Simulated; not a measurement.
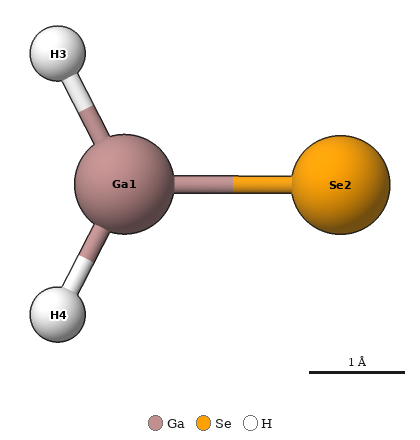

*The structure (ball-and-stick view, seen on its broad side; atoms are numbered from 1 in the order of the input). Sticks mark near contacts.*

Bond lengths as drawn: Ga–H 1.56 Å and Ga–Se 2.30 Å.

GaH₂Se: single-point calculation

System: GaH₂Se, multiplicity 2.
Method: UKS PBE0-D4/def2-TZVPP.

The geometry comes from this level: PBE0-D4/def2-TZVP.

### The input
```yaml
crystal:
  periodic: [false, false, false]
  atoms:
    - {symbol: Ga, position_ang: [-0.201549, 0.033327, -0.081487]}
    - {symbol: Se, position_ang: [1.906801, -0.315305, 0.770915]}
    - {symbol: H, position_ang: [-1.346210, -0.880746, 0.458229]}
    - {symbol: H, position_ang: [-0.359041, 1.162725, -1.147659]}
basis:
  gaussian: {orbitals: def2-TZVPP}
magnetization: {spin_polarized: true, initial_magnetization: 1}
hamiltonian: {xc: pbe0, dispersion: d4}
output: {orbitals: {seedname: orbitals}}
```

Hardware: 2 threads of Arm Neoverse V1, 23 GiB of memory available, shared host.

Launch command:
```bash
dft run in.yaml --threads 2 --pin off --events-out ev --progress --plain --max-ram 4352MiB
```

### What the program printed
```
Functional definition: PBE0
  name "PBE0"
  cite "Adamo & Barone, J. Chem. Phys. 110, 6158 (1999) doi:10.1063/1.478522"
  cite "Perdew, Burke & Ernzerhof, Phys. Rev. Lett. 77, 3865 (1996) doi:10.1103/PhysRevLett.77.3865"
  parent pbe
  parameter a = 0.25
  parameter kappa = 0.804
  parameter beta = 0.06672455060314922
  exchange = (1 - a)*pbe_x(kappa = kappa, mu = beta*pi^2/3) + a*exact_x
  correlation = pbe_c(beta = beta)
943 factors; their error is unknown
mean field evaluation 1: about -117744.1504 eV, gradient 1.6e1 eV
mean field evaluation 2: about -117744.1234 eV, gradient 2.0e1 eV
mean field evaluation 4: about -117744.7836 eV, gradient 4.7e-1 eV
mean field evaluation 8: about -117745.3887 eV, gradient 7.4e-2 eV
mean field evaluation 16: about -117745.3888 eV, gradient 1.8e-5 eV
mean field -117745.38875815 eV, -4327.0632261712 hartree, gradient 1.9e-5 eV, S^2 0.754875; 1 other end points of the search recorded, 0 dependent functions left out
reference -117745.38878353 eV, -4327.0632271036 hartree; 34, 33 occupied and 90, 91 virtual orbitals, 943 factors
Total energy: -117745.44879278 eV, -4327.0654324030 hartree
```

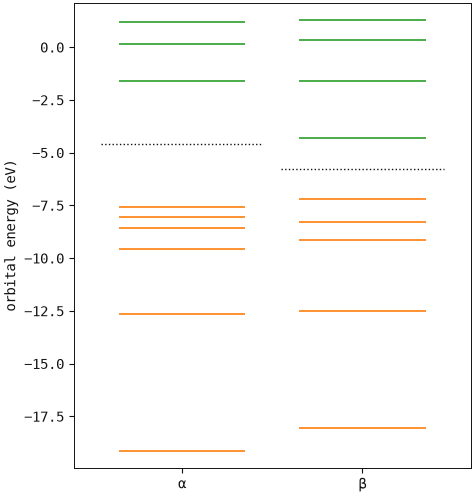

*Orbital energies near the frontier for α and β spins; the dotted line parts filled from empty levels, and levels within 0.02 eV of each other stand side by side.*

α: highest filled −7.57 eV, lowest empty −1.61 eV, 5.96 eV apart; β: highest filled −7.21 eV, lowest empty −4.32 eV, 2.89 eV apart.

### Key numbers

| quantity | value |
| --- | --- |
| outcome | converged |
| total energy | −117745.4488 eV |
| mean-field energy | −117745.3888 eV |
| dispersion energy | −0.0600 eV |
| ⟨S²⟩ | 0.755 |
| SCF solution under orbital rotations | stable |
| HOMO (either spin) | −7.21 eV |
| LUMO (either spin) | −4.32 eV |
| wall time | 5.5 s (CPU time 10 s) |
| peak memory | 0.36 GiB |
